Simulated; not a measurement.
# GaN: the best doping with holes

GaN, cubic, space group Fm3̄m (No. 225), a = 4.181 Å, at 300 K. Bands from the unnamed code (LDA, 24 × 24 × 24 k-points) were interpolated to a fine mesh. The Boltzmann equation is solved for rigid bands with a constant relaxation time τ.

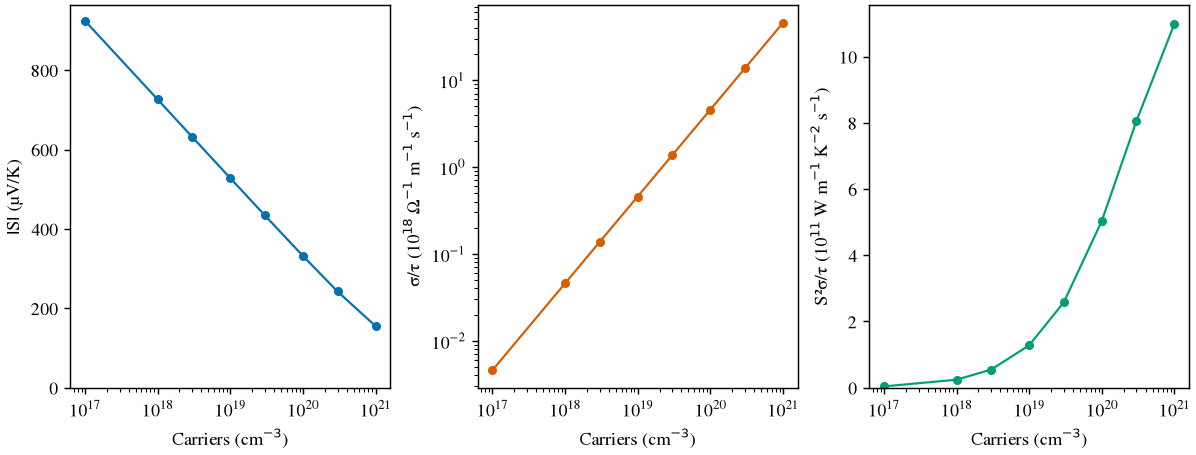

|S| falls with doping while the conductivity rises, so their combination S²σ has a best doping. Here S²σ/τ still rises at 10²¹ cm⁻³, the heaviest doping shown, where |S| is 155 µV/K. To turn this into a power factor one needs τ, which these bands don't give: with τ = 10 fs it would be 110 µW cm⁻¹ K⁻². Dopants may not dissolve in such amounts. GaN normally takes another structure (P6₃mc).

Values given without a source come from calculations.

Measured cost of this study's runs, whether or not they are used above (unnamed code, LDA, GaN, 2 atoms, cutoff 420 eV), all on 2 threads of Intel Xeon 6975P-C (Granite Rapids), shared host:

| run | k-mesh | dense mesh | runs | wall time |
| --- | --- | --- | --- | --- |
| SCF | 8×8×8 | – | 1 | 0.33 s |
| cell relaxation | 8×8×8 | – | 1 | 1.3 s |
| cell relaxation | 12×12×12 | – | 1 | 1.7 s |
| cell relaxation | 14×14×14 | – | 3 | 1.1 to 1.3 s each |
| SCF, dense-mesh levels and bands, from a saved state | 14×14×14 | 24×24×24 | 1 | 1.9 s |
| SCF and states at listed k-points, from a saved state | 14×14×14 | – | 3 | 0.75 to 0.97 s each |
